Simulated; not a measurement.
## Run report: C$_{2}$H$_{8}$CuP, single-point calculation

The run: single-point calculation of C$_{2}$H$_{8}$CuP (Cu(PMe2H)H). Method and program: RKS B2PLYP (frozen core with 3s3p of Cu, Zn)/def2-TZVP.

The geometry comes from this level: PBE-D4/def2-SVP.

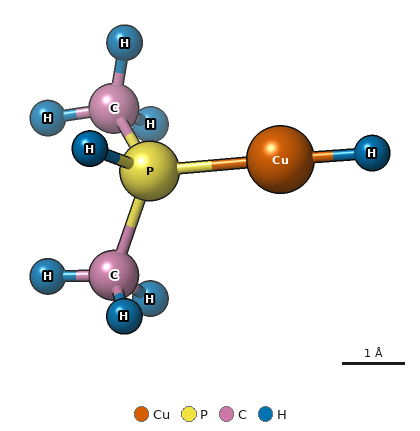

The structure as given in the input (ball-and-stick view, seen at a tilt). Sticks mark near contacts. Bond lengths as drawn: Cu–H 1.53 Å, Cu–P 2.20 Å, C–H 1.11 Å, C–P 1.85 Å and H–P 1.44 Å.

Input:
```yaml
crystal:
  periodic: [false, false, false]
  atoms:
    - {symbol: Cu, position_ang: [0.756833, 0.054079, -2.315004]}
    - {symbol: P, position_ang: [0.540571, 0.024220, -0.123429]}
    - {symbol: C, position_ang: [-0.405733, 1.429890, 0.616126]}
    - {symbol: C, position_ang: [-0.281525, -1.470642, 0.589280]}
    - {symbol: H, position_ang: [1.730086, 0.067640, 0.682317]}
    - {symbol: H, position_ang: [0.101509, 2.382026, 0.364363]}
    - {symbol: H, position_ang: [-0.498426, 1.340586, 1.717063]}
    - {symbol: H, position_ang: [-1.416847, 1.452558, 0.163019]}
    - {symbol: H, position_ang: [-1.287019, -1.571857, 0.134414]}
    - {symbol: H, position_ang: [0.305620, -2.370993, 0.321144]}
    - {symbol: H, position_ang: [-0.381339, -1.409543, 1.691536]}
    - {symbol: H, position_ang: [0.836278, 0.072045, -3.840840]}
basis:
  gaussian: {orbitals: def2-TZVP, initial_orbitals: start.molden}
hamiltonian: {xc: {name: B2PLYP}}
correlation: {frozen_orbitals: {C: 1, Cu: 9, H: 0, P: 5}}
scf: {omitted_lower_state_checks: [starts]}
```

Run on 4 threads of Arm Neoverse V1, 23 GiB of memory available, shared host.

Launched with:
```bash
dft run in.yaml --threads 4 --pin off --events-out ev --progress --plain --max-ram 3916MiB
```

Log:
```
Functional definition: B2PLYP
  name "B2PLYP"
  cite "Grimme, J. Chem. Phys. 124, 034108 (2006) doi:10.1063/1.2148954"
  cite "Becke, Phys. Rev. A 38, 3098 (1988) doi:10.1103/PhysRevA.38.3098"
  cite "Lee, Yang & Parr, Phys. Rev. B 37, 785 (1988) doi:10.1103/PhysRevB.37.785"
  parameter a = 0.53
  parameter c = 0.27
  exchange = (1 - a)*b88_x + a*exact_x
  correlation = (1 - c)*lyp_c + c*(mp2_os + mp2_ss)
these checks for a lower state are left out or cut short: starts
1483 factors; integrals over basis functions are off by at most 1.2e-3 eV
mean field evaluation 1: about -56112.4855 eV, gradient 1.1e1 eV
mean field evaluation 2: about -56112.6710 eV, gradient 4.1e-1 eV
mean field evaluation 4: about -56112.8641 eV, gradient 4.7e-3 eV
mean field evaluation 8: about -56112.8641 eV, gradient 1.2e-6 eV
mean field -56112.86414867 eV, -2062.1097227982 hartree, gradient 1.2e-6 eV, S^2 0.000000; 0 other end points of the search recorded, 0 dependent functions left out
16 core orbitals not correlated: weight in the atoms' cores, before any rotation towards them, 1.000 or more for the frozen orbitals, at most 0.000 for the correlated occupied ones
reference -56112.86434620 eV, -2062.1097300573 hartree; 16, 16 occupied and 160, 160 virtual orbitals, 1483 factors
second order -32.97691614 eV of doubles, -0.00000000 eV of singles
Total energy: -56121.76811356 eV, -2062.4369374725 hartree
Checks for a lower state left out: starts
```

Results in brief:

| quantity | value |
| --- | --- |
| outcome | converged |
| total energy | −56121.7681 eV |
| mean-field energy | −56112.8643 eV |
| SCF solution under orbital rotations | stable |
| wall time | 4.7 s (CPU time 18 s) |
| peak memory | 0.48 GiB |
